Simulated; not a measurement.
# COS: geometry relaxation

System: COS.
Method: RKS PBE0-D4/def2-TZVP.

Figures and captions count atoms from 1; the log counts them from 0 in places.

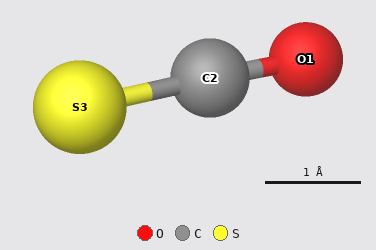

*The starting structure (ball-and-stick view, seen at a tilt; atoms are numbered from 1 in the order of the input).*

Bond lengths as drawn: C–O 1.15 Å and C–S 1.56 Å.

## Summary

- outcome: converged
- total energy: −13914.2393 eV
- mean-field energy: −13914.2003 eV
- dispersion energy: −0.0390 eV
- SCF solution under orbital rotations: stable
- largest force (length of the vector) at the end: 0.003 eV/Å
- dipole moment: 0.70 D
- hardware: 4 threads of Intel Xeon @ 2.50GHz, 15 GiB of memory available, shared host
- wall time: 2.9 s (CPU time 9.4 s)
- peak memory: 0.46 GiB

## Input
```yaml
crystal:
  periodic: [false, false, false]
  atoms:
    - {symbol: O, position_ang: [1.107421, -0.195108, 2.448166]}
    - {symbol: C, position_ang: [0.024795, 0.044237, 2.144192]}
    - {symbol: S, position_ang: [-1.456349, 0.372384, 1.774370]}
basis:
  gaussian: {orbitals: def2-TZVP}
hamiltonian: {xc: pbe0, dispersion: d4}
relax: {f_tol: 0.005, max_steps: 200}
```

Run as:
```bash
dft run in.yaml --threads 4 --pin off --events-out ev --progress --plain --max-ram 9574MiB
```

## The program's output
```
Functional definition: PBE0
  name "PBE0"
  cite "Adamo & Barone, J. Chem. Phys. 110, 6158 (1999) doi:10.1063/1.478522"
  cite "Perdew, Burke & Ernzerhof, Phys. Rev. Lett. 77, 3865 (1996) doi:10.1103/PhysRevLett.77.3865"
  parent pbe
  parameter a = 0.25
  parameter kappa = 0.804
  parameter beta = 0.06672455060314922
  exchange = (1 - a)*pbe_x(kappa = kappa, mu = beta*pi^2/3) + a*exact_x
  correlation = pbe_c(beta = beta)
602 factors; their error is unknown
mean field evaluation 1: about -13910.7683 eV, gradient 4.3e1 eV
mean field evaluation 2: about -13896.5553 eV, gradient 9.2e1 eV
mean field evaluation 4: about -13914.0551 eV, gradient 6.6e0 eV
mean field evaluation 8: about -13914.1979 eV, gradient 1.9e-1 eV
mean field evaluation 16: about -13914.1979 eV, gradient 4.3e-5 eV
mean field -13914.19791525 eV, -511.3373420034 hartree, gradient 4.3e-5 eV, S^2 0.000000; 0 other end points of the search recorded, 0 dependent functions left out
the calculation of the forces begins
reference -13914.19793290 eV, -511.3373426519 hartree; 15, 15 occupied and 84, 84 virtual orbitals, 602 factors
relax step   1: F+E_penalty+E_count = -13914.23690970 eV  Δ(F+E_penalty+E_count) = +0.000e0 eV  max|allowed force component| = 4.520e-1 eV/Å  Δτ_max = 0.0000 Å  (27 SCF iters, accepted)
these checks for a lower state are left out or cut short: starts, cluster_reference, orbital_swaps, neighbouring_geometries, increment
602 factors; their error is unknown
mean field -13914.19903587 eV, -511.3373831855 hartree, gradient 1.8e-5 eV, S^2 0.000000; 0 other end points of the search recorded, 0 dependent functions left out
the calculation of the forces begins
reference -13914.19905352 eV, -511.3373838341 hartree; 15, 15 occupied and 84, 84 virtual orbitals, 602 factors
relax step   2: F+E_penalty+E_count = -13914.23802887 eV  Δ(F+E_penalty+E_count) = -1.119e-3 eV  max|allowed force component| = 1.633e-1 eV/Å  Δτ_max = 0.0026 Å  (32 SCF iters, accepted)
these checks for a lower state are left out or cut short: starts, cluster_reference, orbital_swaps, neighbouring_geometries, increment
602 factors; their error is unknown
mean field evaluation 32: about -13914.2000 eV, gradient 1.8e-5 eV
mean field -13914.20002047 eV, -511.3374193686 hartree, gradient 1.8e-5 eV, S^2 0.000000; 0 other end points of the search recorded, 0 dependent functions left out
the calculation of the forces begins
reference -13914.20003812 eV, -511.3374200173 hartree; 15, 15 occupied and 84, 84 virtual orbitals, 602 factors
relax step   3: F+E_penalty+E_count = -13914.23902003 eV  Δ(F+E_penalty+E_count) = -9.912e-4 eV  max|allowed force component| = 9.774e-2 eV/Å  Δτ_max = 0.0057 Å  (31 SCF iters, accepted)
these checks for a lower state are left out or cut short: starts, cluster_reference, orbital_swaps, neighbouring_geometries, increment
602 factors; their error is unknown
mean field -13914.20032736 eV, -511.3374306469 hartree, gradient 1.8e-5 eV, S^2 0.000000; 0 other end points of the search recorded, 0 dependent functions left out
the calculation of the forces begins
reference -13914.20034502 eV, -511.3374312956 hartree; 15, 15 occupied and 84, 84 virtual orbitals, 602 factors
relax step   4: F+E_penalty+E_count = -13914.23932548 eV  Δ(F+E_penalty+E_count) = -3.054e-4 eV  max|allowed force component| = 3.167e-3 eV/Å  Δτ_max = 0.0048 Å  (31 SCF iters, accepted)
```

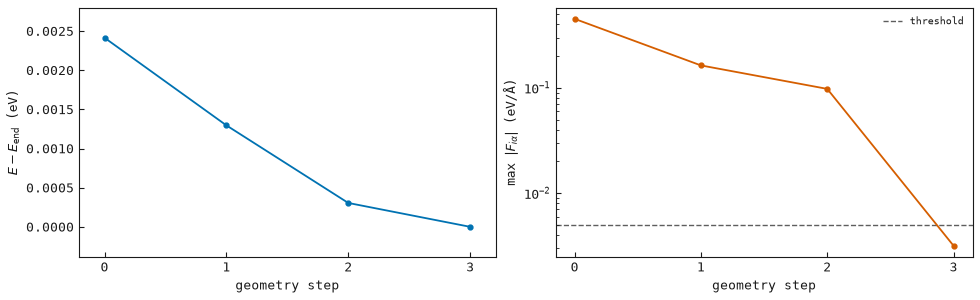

*Progress of the relaxation, step by step (the first geometry is step 0 here and step 1 in the log).*

C2 moves most after the best rigid fit: 0.013 Å. By element the largest moves are C 0.013 Å, O 0.007 Å, S 0.006 Å. Over 3 geometry steps the energy falls by 0.002 eV. The largest force component goes from 0.45 to 0.0032 eV/Å. (Atoms are counted from 1 in the order of the input.)

```
602 factors; their error is unknown
mean field -13914.20032736 eV, -511.3374306469 hartree, gradient 1.8e-5 eV, S^2 0.000000; 1 other end points of the search recorded, 0 dependent functions left out
the calculation of the forces begins
reference -13914.20034502 eV, -511.3374312956 hartree; 15, 15 occupied and 84, 84 virtual orbitals, 602 factors
Total energy: -13914.23934313 eV, -511.3388644498 hartree
Atom 0 at     1.109655    -0.195714     2.441389 Å, force     0.003167    -0.000706     0.000519 eV/Å
Atom 1 at     0.019728     0.045553     2.155692 Å, force    -0.001733     0.000392     0.000087 eV/Å
Atom 2 at    -1.453516     0.371674     1.769648 Å, force    -0.001435     0.000314    -0.000606 eV/Å
Dipole moment:    -0.138307     0.030616    -0.036255 e Å
```

## Trajectory as extended XYZ (Å, eV, eV/Å), 4 frames, from step=1 to step=4
```
3
Properties=species:S:1:pos:R:3:forces:R:3 step=1 energy=-13914.23691
O     1.1074   -0.1951    2.4482    0.2713  -0.0616  -0.0335
C     0.0248    0.0442    2.1442   -0.4520   0.1029   0.0684
S    -1.4563    0.3724    1.7744    0.1807  -0.0413  -0.0350
3
Properties=species:S:1:pos:R:3:forces:R:3 step=2 energy=-13914.23803
O     1.1086   -0.1954    2.4472    0.0516  -0.0128  -0.0758
C     0.0230    0.0447    2.1460   -0.1633   0.0385   0.1138
S    -1.4557    0.3722    1.7736    0.1117  -0.0257  -0.0380
3
Properties=species:S:1:pos:R:3:forces:R:3 step=3 energy=-13914.23902
O     1.1091   -0.1955    2.4440   -0.0531   0.0111  -0.0559
C     0.0203    0.0454    2.1510    0.0964  -0.0202   0.0977
S    -1.4535    0.3717    1.7717   -0.0432   0.0091  -0.0418
3
Properties=species:S:1:pos:R:3:forces:R:3 step=4 energy=-13914.23933
O     1.1097   -0.1957    2.4414    0.0032  -0.0007   0.0005
C     0.0197    0.0456    2.1557   -0.0017   0.0004   0.0001
S    -1.4535    0.3717    1.7696   -0.0014   0.0003  -0.0006
```

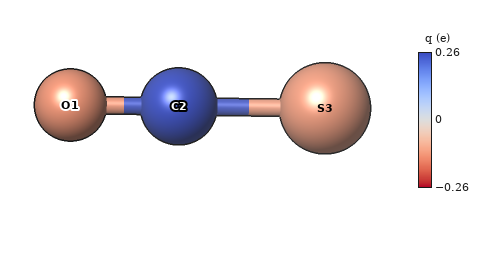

*Mulliken charges, as the colour of each atom (ball-and-stick view, seen at a tilt; atoms are numbered from 1 in the order of the input; Mulliken charges depend strongly on the basis).*

By element: O −0.13, C +0.25 and S −0.12 e.
